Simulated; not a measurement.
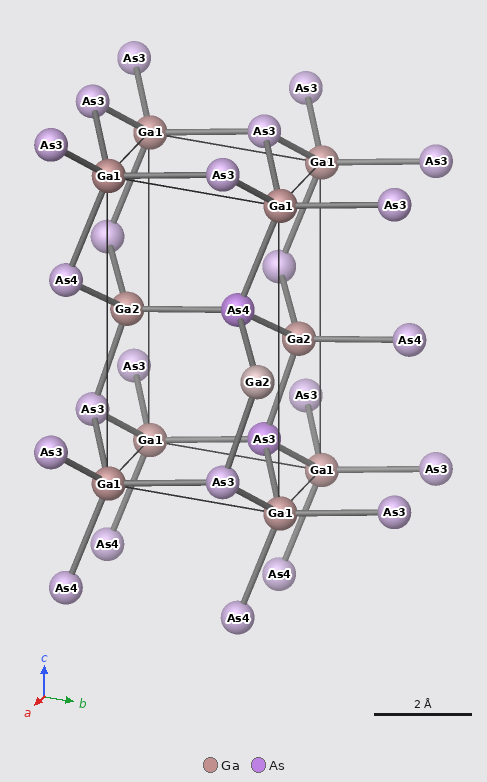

*The structure (ball-and-stick view of the cell of the calculation, set on other vectors, seen slightly off an axis; neighbours outside the cell are drawn fainter; atoms are numbered from 1 in the order of the input). An atom can appear more than once, as a periodic image.*

## GaAs: single-point calculation

System: GaAs (P1, 4 atoms in the cell).
Method: DFT r2SCAN, scalar-relativistic, plane waves, PAW, no spin polarisation.

The structure derives from an entry of the Crystallography Open Database. It belongs to a series of runs on one base structure; here: all atoms moved at random, sigma 0.05 A a component, cell strained at random, sigma 0.06. Figures and captions count atoms from 1; the log counts them from 0 in places.

## The input
```yaml
crystal:
  lattice:
    - [0.1148615103, -2.7265275726, -2.9439483333]
    - [-2.5480090809, -0.0991308416, -2.7299559814]
    - [2.9616852575, 2.4982266933, -5.7744572978]
  atoms:
    - { symbol: Ga, position: [-0.008648384, 0.0009306518, -0.0035834424] }
    - { symbol: Ga, position: [0.5016601577, 0.4980541029, 0.5024116818] }
    - { symbol: As, position: [0.3678725312, 0.3869515189, 0.8677556756] }
    - { symbol: As, position: [0.8891156951, 0.8640637263, 0.3834160851] }
basis:
  ecutwfc: 500
kpoints:
  mp_grid: { grid: [6, 6, 8] }
hamiltonian:
  xc: r2scan
scf:
  occupations: { method: gaussian, width: 0.05 }
output:
  forces: true
  stress: true
  eigenvalues: true
```

Machine: 2 threads of Arm Neoverse V2, 24 GiB of memory available, shared host.

Command:
```bash
dft run input.yaml --threads 2 --pin off --max-ram 5120MiB --backend cpu --events-out ev --progress --plain --runs-dir out
```

## The program's output
```
Engine: dft, aarch64-unknown-linux-gnu
Pseudopotentials: kind: paw
Pseudopotential: Ga, paw, valence charge 13, recommended cutoff 500 eV (meta_gga), Ga.paw
Pseudopotential: As, paw, valence charge 15, recommended cutoff 500 eV (meta_gga), As.paw
Functional definition: r2SCAN
  parameter k0 = 0.174
  parameter k1 = 0.065
  parameter a1 = 4.9479
  exchange = r2scan_x(k0 = k0, k1 = k1, a1 = a1)
  correlation = r2scan_c
Crystal: 4 atoms, lattice volume = 80.886 Å³
Basis set: ecut = 500 eV, 2047 PW (Γ), exchange–correlation on 120×120×216 points (64 copies of the dense FFT grid, shifted against one another)
Bands: 34, of which v1, the nominal top of the filled ones, is band 28 counted from 1 (27 counted from 0)
Symmetry: 1 space group operations
Space group: P1 (ITA 1), of the structure as read, at distance tolerance 4.3e-5 Å
k-points: 148 of 288 (time reversal used)
Non-local potential: Ga, projectors of the file, l = 0: 2, l = 1: 2, l = 2: 3, l = 3: 1
Non-local potential: As, projectors of the file, l = 0: 2, l = 1: 2, l = 2: 3, l = 3: 1
PAW form: soft (Blöchl's): semilocal exchange-correlation on the pseudo side does not see the compensation charge
PAW frozen core: Ga, regenerated for the run's functional (the file was generated under x = pbe(κ = 0.804, μ = 0.2195149727645171), c = pbe(β = 0.06672455060314922))
PAW frozen core: As, regenerated for the run's functional (the file was generated under x = pbe(κ = 0.804, μ = 0.2195149727645171), c = pbe(β = 0.06672455060314922))
PAW one-centre angular grid: Ga, 590 points (default); XC on 160 Gauss nodes
PAW one-centre angular grid: As, 590 points (default); XC on 160 Gauss nodes
Initial density: superposition of atomic densities (neutral atoms: chi_scale 0, normalization atom), corrected by the library's trained network
Initial wavefunctions: pseudopotential atomic-orbital guess
Functional: x = r2scan, c = r2scan; τ floored in thin density (d = 2e-4 eV/Å³)
SCF iter   1: F=—  HF=-17310.640921 eV  |F-HF|=—  |Δ(HF+E_count)|=         —  Δρ=8.54e-3  dr2=2.51e-2  dr2_τ=1.49e-2  ethr=1.77e-3  ⟨swp⟩=6.1  Hψ=19928  notcnv=0  defer=2
preconditioner: auto → Resta (q_TF=auto, 2.566 Å⁻¹)  ε∞=3.4  [insulator: Δε(μ)=0.466 eV  Ē_g=15.990 eV  σ=0.050 eV  W_gap=1.00  n_scr=26 (ndim 8)  ℏωp=24.8 eV  f_vac=0.051  D(μ)=0.00/eV (n_scr^D=0)  ε∞_Penn≈3.4]
SCF iter   2: F=—  HF=-17310.673271 eV  |F-HF|=—  |Δ(HF+E_count)|=   3.24e-2  Δρ=2.17e-3  dr2=2.97e-3  dr2_τ=9.27e-5  ethr=4.49e-5  ⟨swp⟩=2.0  Hψ=11033  notcnv=0  defer=219
SCF iter   3: F=—  HF=-17310.672791 eV  |F-HF|=—  |Δ(HF+E_count)|=   4.81e-4  Δρ=1.91e-3  dr2=1.54e-3  dr2_τ=7.74e-6  ethr=5.30e-6  ⟨swp⟩=2.0  Hψ=7150  notcnv=0  defer=71
automatic band count: iteration 3 solves 33 bands in place of 34: the levels show a gap, and the empty bands left out lie too high to hold charge; the band table lists the bands solved (type scf.n_extra_bands for more)
SCF iter   4: F=—  HF=-17310.672990 eV  |F-HF|=—  |Δ(HF+E_count)|=   1.99e-4  Δρ=3.05e-4  dr2=7.20e-5  dr2_τ=1.57e-6  ethr=2.75e-6  ⟨swp⟩=3.0  Hψ=8922  notcnv=0  defer=71
SCF iter   5: F=—  HF=-17310.672952 eV  |F-HF|=—  |Δ(HF+E_count)|=   3.75e-5  Δρ=1.23e-4  dr2=8.48e-6  dr2_τ=2.34e-7  ethr=1.29e-7  ⟨swp⟩=2.0  Hψ=8957  notcnv=0  defer=71
SCF iter   6: F=—  HF=-17310.672958 eV  |F-HF|=—  |Δ(HF+E_count)|=   6.39e-6  Δρ=4.13e-5  dr2=1.94e-6  dr2_τ=2.24e-8  ethr=1.51e-8  ⟨swp⟩=2.0  Hψ=7477  notcnv=0  defer=71
SCF iter   7: F=—  HF=-17310.672959 eV  |F-HF|=—  |Δ(HF+E_count)|=   7.71e-7  Δρ=1.56e-5  dr2=2.83e-7  dr2_τ=1.84e-9  ethr=3.46e-9  ⟨swp⟩=2.0  Hψ=7477  notcnv=0  defer=71
SCF iter   8: F=-17310.672959 eV  HF=-17310.672959 eV  |F-HF|=7.26e-8  |Δ(HF+E_count)|=   4.34e-8  Δρ=7.81e-6  dr2=5.89e-8  dr2_τ=4.01e-10  ethr=1.79e-10  ⟨swp⟩=7.2  Hψ=19649  notcnv=0
SCF 1 converged in 8 iterations: F = -17310.672959 eV  dr2 = 5.89e-8
  greatest PAW one-centre occupation: 0.999 electrons in one spin orbital (limit 2), on the As atom at site 2 (counted from 0), in its partial waves of l = 2
```

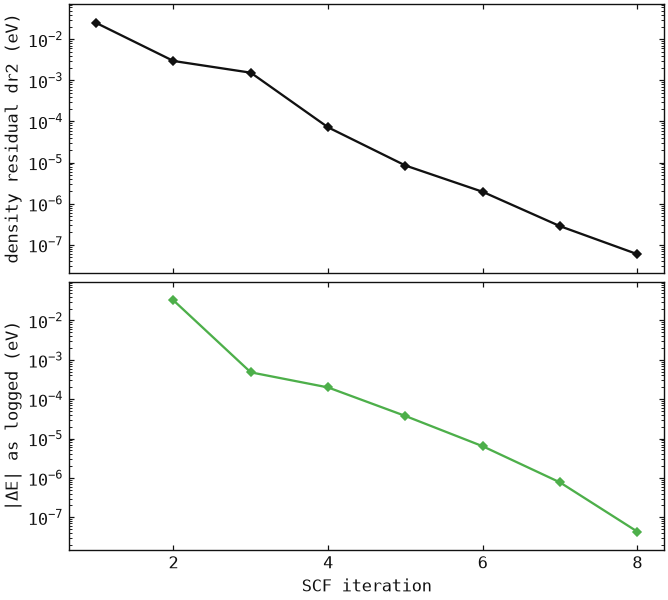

*Convergence of the self-consistent field: density residual dr2 and size of the energy change against the SCF iteration.*

The residual falls at every step.

```
SCF converged after 8 iterations
Free energy (F): -17310.672959 eV
Harris-Foulkes:  -17310.672959 eV  (|F-HF|=7.26e-8)
Internal energy: -17310.672959 eV  (E = F + TS)
E sigma→0 (E₀):  -17310.672959 eV
Fermi energy:    10.038699 eV
--- Per-component energies (eV) ---
  E_band       = -586.673296
  E_kinetic    = 444.732835
  E_local      = -7535.124170  (includes V_loc(G=0)·N_el)
  E_nonlocal   = -486.711682
  E_hartree    = 3837.782348
  E_xc         = -277.352772
  E_vxc        = -293.583661  (∫ρ·V_xc dr)
  E_paw        = -7701.662497  (= ΣΔE_a)
  E_vpaw       = -406.774260  (= ΣTr[D̂ρ^β])
  E_aug_tail   = -0.000093  (compensation charges beyond the density's cutoff)
  E_vtau       = 15.218700  (kinetic-family band-sum trace: ∫τ·v_τ [+ j·A + Jᵃ·Aᵃ] dr)
  E_ewald      = -5588.115973
  E_core_change = -4.220955  (= ΣΔE_core)
  E_smearing   = -0.000000  (= −TS)
  E_closure    = -0.000000  (closes the sum)
  Σ components = -17310.672959   (vs F -17310.672959, Δ=0.00e0)
--- Forces (eV/Å), atoms counted from 1 ---
  atom   1  Ga    -0.89774796     1.46747784    -1.24383749
  atom   2  Ga    -0.94305815     0.59145723    -0.40208585
  atom   3  As     1.67083940    -0.79625510     0.43826867
  atom   4  As     0.17001741    -1.26274731     1.20766061
  max |Σ_I F_I| component: 6.73e-5 eV/Å
--- Stress (GPa, compression-positive) ---
       14.233791      -4.092815      10.257030
       -4.092814      14.789378      -7.604603
       10.257030      -7.604603       9.328017
  P = ⅓ Tr σ = 12.7837 GPa (127.837 kbar)
--- Band table (eV; the first three rows and the last of 148) ---
  k-point 0: bands = ["-26.4174", "-26.4091", "-26.4001", "-26.3927", "-26.3849", "-26.3798", "-26.3700", "-26.3667", "-26.3571", "-26.3476", "-6.1178", "-6.0076", "-5.9514", "-5.9458", "-5.9341", "-5.9127", "-5.8423", "-5.8369", "-5.8305", "-5.8120", "-4.5543", "-2.4542", "2.1309", "8.0937", "8.5598", "9.1699", "9.5983", "9.7925", "11.0276", "11.3709", "13.1053", "13.5210", "14.1054"]
  k-point 1: bands = ["-26.4174", "-26.4091", "-26.4001", "-26.3927", "-26.3849", "-26.3798", "-26.3700", "-26.3667", "-26.3571", "-26.3476", "-6.1148", "-6.0105", "-5.9518", "-5.9458", "-5.9348", "-5.9134", "-5.8426", "-5.8374", "-5.8304", "-5.8127", "-4.5003", "-2.5870", "2.3685", "8.1320", "8.5578", "8.7278", "9.3900", "9.6062", "11.3590", "11.4814", "13.3396", "13.6511", "14.1130"]
  k-point 2: bands = ["-26.4174", "-26.4091", "-26.4001", "-26.3927", "-26.3849", "-26.3799", "-26.3700", "-26.3667", "-26.3571", "-26.3476", "-6.1066", "-6.0194", "-5.9527", "-5.9452", "-5.9360", "-5.9151", "-5.8434", "-5.8386", "-5.8302", "-5.8145", "-4.3434", "-2.9135", "3.0082", "7.5295", "8.2441", "8.6421", "9.1905", "9.4054", "11.4815", "11.8285", "13.4637", "14.1121", "14.4460"]
  k-point 147: bands = ["-26.4166", "-26.4083", "-26.3996", "-26.3928", "-26.3837", "-26.3786", "-26.3689", "-26.3672", "-26.3574", "-26.3461", "-6.1531", "-6.1180", "-5.9227", "-5.9054", "-5.8927", "-5.8866", "-5.8427", "-5.8339", "-5.8321", "-5.8269", "-2.1511", "-1.9591", "2.4798", "2.5555", "5.6193", "5.7865", "7.3573", "7.6519", "12.4089", "12.5671", "14.6709", "15.2884", "16.1805"]
```

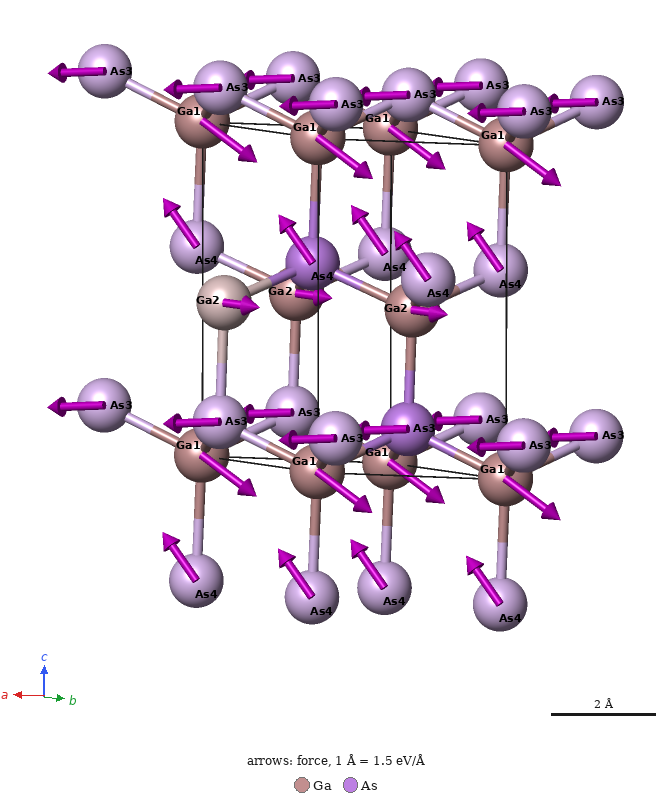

*Forces on the atoms as pink arrows (ball-and-stick view of the cell of the calculation, set on other vectors, seen at an oblique angle; neighbours outside the cell are drawn fainter; atoms are numbered from 1 in the order of the input).*

The largest act on Ga1 (2.12 eV/Å); As3 (1.90 eV/Å); As4 (1.76 eV/Å); Ga2 (1.18 eV/Å). The geometry is not a stationary point of this energy.

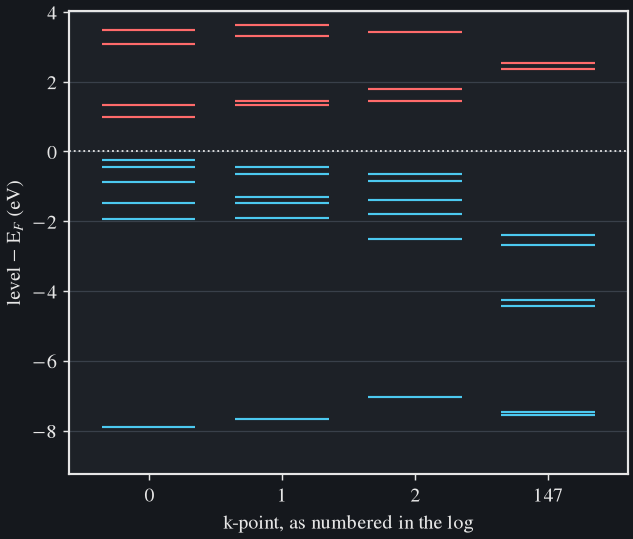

*Kohn–Sham levels near the Fermi level (dotted) at the few k-points that the log prints; levels within 0.02 eV of each other stand side by side.*

Among these points the highest filled and lowest empty levels are 1.24 eV apart; the gap on the full mesh, 0.49 eV, has an edge at a point that isn't printed.

## Summary

```json
{"quantity": "outcome", "value": "converged"}
{"quantity": "space group (tolerance 0.01 Å)", "value": "P1 (1)"}
{"quantity": "electrons treated", "value": "56"}
{"quantity": "free energy", "value": "−17310.6730 eV"}
{"quantity": "Fermi energy", "value": "10.039 eV"}
{"quantity": "gap on the k-point mesh", "value": "0.49 eV"}
{"quantity": "pressure", "value": "12.78 GPa"}
{"quantity": "largest force (length of the vector)", "value": "2.123 eV/Å"}
{"quantity": "wall time", "value": "43 s (CPU time 86 s)"}
{"quantity": "peak memory", "value": "0.74 GiB"}
```

The cell is under a pressure of 12.8 GPa at this level, so it is not at its equilibrium volume.
